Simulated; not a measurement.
# Sm(OMe)3 (C3H9O3Sm): charged states by level of theory

What does adding an electron cost or gain for Sm(OMe)3 (C3H9O3Sm)? Each charged state is run at several levels.

Computed with an electronic-structure code, Gaussian basis. Level: as each input shows.

The runs, in order: charge -1 septet, at the geometry of the sextet (PBE0-D4/def2-TZVP, PBE-D4/def2-TZVP); charge -1 quintet, at the geometry of the sextet (PBE0-D4/def2-TZVP, PBE-D4/def2-TZVP); the starting sextet's energies come from earlier runs.

5 further runs of the same task are left out: 3 that didn't finish, 2 set aside as unsound or not needed. Runs told in other sessions of the task aren't counted.

## Step 1: The geometry

The sextet was relaxed beforehand with PBE-D4/def2-SVP.

16 atoms, charge 0, spin multiplicity 6.

Atoms are counted from 1 here; the program's logs count them from 0.

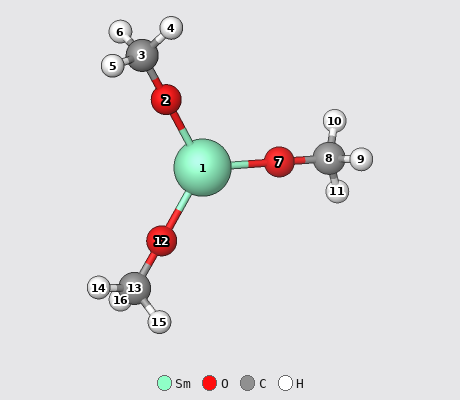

The structure; samarium green, oxygen red, carbon grey, hydrogen white; atoms are numbered from 1 in the order of the file.

Coordinates:

```
Sm    0.0031   -0.0081   -0.0214
O     2.0215    0.2859    0.5595
C     3.3369    0.4752    0.9467
H     3.9491    0.9701    0.1507
H     3.8532   -0.4884    1.1882
H     3.4259    1.1181    1.8589
O    -0.9518    1.4035   -1.2845
C    -1.5819    2.3275   -2.1000
H    -1.3264    2.1883   -3.1811
H    -1.3057    3.3818   -1.8436
H    -2.6976    2.2678   -2.0292
O    -1.0656   -1.6975    0.6863
C    -1.7558   -2.8005    1.1582
H    -1.0798   -3.5538    1.6369
H    -2.3041   -3.3411    0.3457
H    -2.5210   -2.5289    1.9289
```

Sm takes a core potential in the def2 sets. No spin-orbit coupling is included.

## Step 2: Charge -1 septet at the fixed geometry, first pass, PBE0-D4/def2-SVP

Contents of in.yaml:

```yaml
crystal:
  periodic: [false, false, false]
  atoms:
    - {symbol: Sm, position_ang: [0.003119, -0.008060, -0.021355]}
    - {symbol: O, position_ang: [2.021518, 0.285935, 0.559468]}
    - {symbol: C, position_ang: [3.336851, 0.475245, 0.946689]}
    - {symbol: H, position_ang: [3.949058, 0.970058, 0.150676]}
    - {symbol: H, position_ang: [3.853217, -0.488393, 1.188207]}
    - {symbol: H, position_ang: [3.425869, 1.118055, 1.858890]}
    - {symbol: O, position_ang: [-0.951766, 1.403515, -1.284512]}
    - {symbol: C, position_ang: [-1.581949, 2.327484, -2.100010]}
    - {symbol: H, position_ang: [-1.326367, 2.188345, -3.181138]}
    - {symbol: H, position_ang: [-1.305708, 3.381765, -1.843612]}
    - {symbol: H, position_ang: [-2.697626, 2.267818, -2.029240]}
    - {symbol: O, position_ang: [-1.065603, -1.697469, 0.686266]}
    - {symbol: C, position_ang: [-1.755823, -2.800469, 1.158235]}
    - {symbol: H, position_ang: [-1.079761, -3.553790, 1.636856]}
    - {symbol: H, position_ang: [-2.304079, -3.341132, 0.345677]}
    - {symbol: H, position_ang: [-2.520972, -2.528887, 1.928903]}
basis:
  gaussian: {orbitals: def2-SVP}
total_charge: -1
magnetization: {spin_polarized: true, initial_magnetization: 6}
hamiltonian: {xc: pbe0, dispersion: d4}
output: {orbitals: {seedname: orbitals}}
```

Launch:

```bash
$ dft run in.yaml --threads 4 --pin off --events-out ev --progress --plain --max-ram 6963MiB
```

What it wrote:

```text
Functional definition: PBE0
  name "PBE0"
  cite "Adamo & Barone, J. Chem. Phys. 110, 6158 (1999) doi:10.1063/1.478522"
  cite "Perdew, Burke & Ernzerhof, Phys. Rev. Lett. 77, 3865 (1996) doi:10.1103/PhysRevLett.77.3865"
  parent pbe
  parameter a = 0.25
  parameter kappa = 0.804
  parameter beta = 0.06672455060314922
  exchange = (1 - a)*pbe_x(kappa = kappa, mu = beta*pi^2/3) + a*exact_x
  correlation = pbe_c(beta = beta)
basis functions trapped inside cores are left out: 1
1958 factors; integrals over basis functions are off by at most 1.2e-3 eV
mean field evaluation 1: about -27117.1249 eV, gradient 2.2e2 eV
mean field evaluation 2: about -22484.9826 eV, gradient 1.5e3 eV
mean field evaluation 4: about -24753.3760 eV, gradient 1.1e3 eV
mean field evaluation 8: about -27287.1323 eV, gradient 4.6e0 eV
mean field evaluation 16: about -27288.2908 eV, gradient 1.9e-1 eV
mean field evaluation 32: about -27288.3012 eV, gradient 2.8e-5 eV
mean field evaluation 64: about -27288.2927 eV, gradient 5.3e-1 eV
mean field -27288.30123054 eV, -1002.8265735476 hartree, gradient 8.5e-6 eV, S^2 12.007692; 6 other end points of the search recorded, 0 dependent functions left out
reference -27288.30131743 eV, -1002.8265767406 hartree; 46, 40 occupied and 160, 166 virtual orbitals, 1958 factors
Total energy: -27288.54422930 eV, -1002.8355035872 hartree
```

Wall time 2.9 min (4 threads of Intel Xeon at 2.50GHz, shared host); peak memory 1.3 GiB.

From the report: HOMO 1.29 eV, LUMO 3.12 eV (over both spins); ⟨S²⟩ 12.008 (pure: 12.00). Doubts: highest occupied level lies above zero.

## Step 3: Charge -1 septet at the fixed geometry, PBE0-D4/def2-TZVP

start.molden holds the orbitals of an earlier run on this state, given as this run's starting guess.

Edit in.yaml of step 2 so:

```diff
@@ -20,3 +20,3 @@
 basis:
-  gaussian: {orbitals: def2-SVP}
+  gaussian: {orbitals: def2-TZVP, initial_orbitals: start.molden}
 total_charge: -1
@@ -24,2 +24,3 @@
 hamiltonian: {xc: pbe0, dispersion: d4}
+scf: {omitted_lower_state_checks: [starts]}
 output: {orbitals: {seedname: orbitals}}
```

The command is unchanged.

What it wrote, shortened:

```text
Functional definition: PBE0
  name "PBE0"
  cite "Adamo & Barone, J. Chem. Phys. 110, 6158 (1999) doi:10.1063/1.478522"
  cite "Perdew, Burke & Ernzerhof, Phys. Rev. Lett. 77, 3865 (1996) doi:10.1103/PhysRevLett.77.3865"
  parent pbe
[...]
basis functions trapped inside cores are left out: 1
2311 factors; their error is unknown
[...]
mean field -27299.90607395 eV, -1003.2530436767 hartree, gradient 7.6e-6 eV, S^2 12.007762; 0 other end points of the search recorded, 0 dependent functions left out
reference -27299.90615687 eV, -1003.2530467241 hartree; 46, 40 occupied and 286, 292 virtual orbitals, 2311 factors
Total energy: -27300.14906875 eV, -1003.2619735707 hartree
Checks for a lower state left out: starts
```

Wall time 5.9 min (4 threads of Intel Xeon at 2.50GHz, shared host); peak memory 2.7 GiB.

HOMO 1.08 eV, LUMO 2.99 eV (over both spins); ⟨S²⟩ 12.008 (pure: 12.00). Doubts: highest occupied level lies above zero.

## Step 4: Charge -1 septet at the fixed geometry, PBE-D4/def2-TZVP

Edit in.yaml of step 3 so:

```diff
@@ -23,3 +23,3 @@
 magnetization: {spin_polarized: true, initial_magnetization: 6}
-hamiltonian: {xc: pbe0, dispersion: d4}
+hamiltonian: {xc: pbe, dispersion: d4}
 scf: {omitted_lower_state_checks: [starts]}
```

Same command.

What it wrote:

```text
Functional definition: PBE
  name "PBE"
  cite "Perdew, Burke & Ernzerhof, Phys. Rev. Lett. 77, 3865 (1996) doi:10.1103/PhysRevLett.77.3865"
  parent pbe
  parameter kappa = 0.804
  parameter beta = 0.06672455060314922
  exchange = pbe_x(kappa = kappa, mu = beta*pi^2/3)
  correlation = pbe_c(beta = beta)
these checks for a lower state are left out or cut short: starts
basis functions trapped inside cores are left out: 1
2166 factors; their error is unknown
mean field evaluation 1: about -27301.7734 eV, gradient 9.5e0 eV
mean field evaluation 2: about -27302.0474 eV, gradient 3.6e-1 eV
mean field evaluation 4: about -27302.0036 eV, gradient 1.2e-1 eV
mean field evaluation 8: about -27301.9884 eV, gradient 2.3e0 eV
mean field evaluation 16: about -27302.0055 eV, gradient 6.3e-2 eV
mean field -27302.00551127 eV, -1003.3301965753 hartree, gradient 6.6e-6 eV, S^2 12.010018; 0 other end points of the search recorded, 0 dependent functions left out
reference -27302.00562018 eV, -1003.3302005775 hartree; 46, 40 occupied and 286, 292 virtual orbitals, 2166 factors
Total energy: -27302.28924966 eV, -1003.3406237685 hartree
Checks for a lower state left out: starts
```

It took 4.2 min on 4 threads of Intel Xeon at 2.50GHz, shared host; peak memory 1.5 GiB.

Report: HOMO 1.79 eV, LUMO 2.15 eV (over both spins); ⟨S²⟩ 12.010 (pure: 12.00). Doubts: highest occupied level lies above zero.

## Step 5: Vertical electron affinity

Starting state less charged state (positive: the electron is bound), sextet to septet; the starting state's energies are those of its earlier runs.

| level | vertical electron affinity (eV) | time |
| --- | --- | --- |
| PBE-D4/def2-TZVP | +0.83 | 5 min |
| PBE0-D4/def2-TZVP | +0.61 | 8.4 min |

Times add the two runs; a level without a time comes out of a correlated run.

Beside −ε(LUMO) of the starting state (over both spins):

```csv
level,−ε(LUMO) (eV),by difference (eV),mismatch (eV)
PBE-D4/def2-TZVP,4.39,0.83,+3.56
PBE0-D4/def2-TZVP,2.76,0.61,+2.15
```

## Step 6: Charge -1 quintet at the fixed geometry, PBE0-D4/def2-TZVP

Edit in.yaml of step 4 so:

```diff
@@ -20,6 +20,6 @@
 basis:
-  gaussian: {orbitals: def2-TZVP, initial_orbitals: start.molden}
+  gaussian: {orbitals: def2-TZVP}
 total_charge: -1
-magnetization: {spin_polarized: true, initial_magnetization: 6}
-hamiltonian: {xc: pbe, dispersion: d4}
+magnetization: {spin_polarized: true, initial_magnetization: 4}
+hamiltonian: {xc: pbe0, dispersion: d4}
 scf: {omitted_lower_state_checks: [starts]}
```

The command is unchanged.

What it wrote, shortened:

```text
Functional definition: PBE0
  name "PBE0"
  cite "Adamo & Barone, J. Chem. Phys. 110, 6158 (1999) doi:10.1063/1.478522"
  cite "Perdew, Burke & Ernzerhof, Phys. Rev. Lett. 77, 3865 (1996) doi:10.1103/PhysRevLett.77.3865"
  parent pbe
[...]
basis functions trapped inside cores are left out: 1
2311 factors; their error is unknown
[...]
mean field -27299.45311697 eV, -1003.2363978146 hartree, gradient 4.1e-6 eV, S^2 7.006846; 0 other end points of the search recorded, 0 dependent functions left out
reference -27299.45320181 eV, -1003.2364009324 hartree; 45, 41 occupied and 287, 291 virtual orbitals, 2311 factors
Total energy: -27299.69611368 eV, -1003.2453277790 hartree
Checks for a lower state left out: starts
```

Wall time 5.8 min (4 threads of Intel Xeon at 2.50GHz, shared host); peak memory 2.8 GiB.

Report: HOMO 1.07 eV, LUMO 1.96 eV (over both spins); ⟨S²⟩ 7.007 (pure: 6.00). Doubts: spin contamination, highest occupied level lies above zero.

## Step 7: Charge -1 quintet at the fixed geometry, PBE-D4/def2-TZVP

Edit in.yaml of step 6 so:

```diff
@@ -20,6 +20,6 @@
 basis:
-  gaussian: {orbitals: def2-TZVP}
+  gaussian: {orbitals: def2-TZVP, initial_orbitals: start.molden}
 total_charge: -1
 magnetization: {spin_polarized: true, initial_magnetization: 4}
-hamiltonian: {xc: pbe0, dispersion: d4}
+hamiltonian: {xc: pbe, dispersion: d4}
 scf: {omitted_lower_state_checks: [starts]}
```

The command is unchanged.

What it wrote:

```text
Functional definition: PBE
  name "PBE"
  cite "Perdew, Burke & Ernzerhof, Phys. Rev. Lett. 77, 3865 (1996) doi:10.1103/PhysRevLett.77.3865"
  parent pbe
  parameter kappa = 0.804
  parameter beta = 0.06672455060314922
  exchange = pbe_x(kappa = kappa, mu = beta*pi^2/3)
  correlation = pbe_c(beta = beta)
these checks for a lower state are left out or cut short: starts
basis functions trapped inside cores are left out: 1
2166 factors; their error is unknown
mean field evaluation 1: about -27300.8338 eV, gradient 9.6e0 eV
mean field evaluation 2: about -27301.2635 eV, gradient 4.9e0 eV
mean field evaluation 4: about -27301.2721 eV, gradient 3.9e-1 eV
mean field evaluation 8: about -27301.2731 eV, gradient 1.4e-4 eV
mean field evaluation 16: about -27301.2731 eV, gradient 3.1e-5 eV
mean field -27301.27307524 eV, -1003.3032800475 hartree, gradient 5.8e-6 eV, S^2 7.062153; 0 other end points of the search recorded, 0 dependent functions left out
reference -27301.27318675 eV, -1003.3032841453 hartree; 45, 41 occupied and 287, 291 virtual orbitals, 2166 factors
Total energy: -27301.55681622 eV, -1003.3137073363 hartree
Checks for a lower state left out: starts
```

Run time: 62 s. Hardware: 4 threads of Intel Xeon at 2.50GHz, shared host; peak memory 1.5 GiB.

HOMO 1.55 eV, LUMO -0.27 eV (over both spins; with the spin held, an empty level of the minority spin lies below the top filled one); ⟨S²⟩ 7.062 (pure: 6.00). Doubts: spin contamination, highest occupied level lies above zero.

## Step 8: Vertical electron affinity

Starting state less charged state (positive: the electron is bound), sextet to quintet; the starting state's energies are those of its earlier runs.

```
             level  vertical electron affinity (eV)     time
 PBE-D4/def2-TZVP†                            +0.10  1.8 min
PBE0-D4/def2-TZVP†                            +0.16  8.3 min
```

Times add the two runs; a level without a time comes out of a correlated run. † marks a level with a doubtful state (flagged, unstable, out of aufbau order, or strongly spin-contaminated); such levels are left out of the summary.

## Step 9: What came out

```
                                            quantity                               value
vertical electron affinity, functionals in def2-TZVP  0.61 (PBE0-D4) to 0.83 eV (PBE-D4)
```

**Reading.** The vertical electron affinity spans 0.61 to 0.83 eV over the functionals. The anion's highest level lies above zero where self-interaction lifts it, so diffuse functions weigh on these values. −ε(LUMO) misses the level's own difference by +2.15 eV at best (PBE0-D4) and +3.56 eV at worst (PBE-D4). The charged states' spins were chosen beforehand and needn't be their lowest.

The anion's highest level is positive in at least one run, so there the basis alone may hold the extra electron.
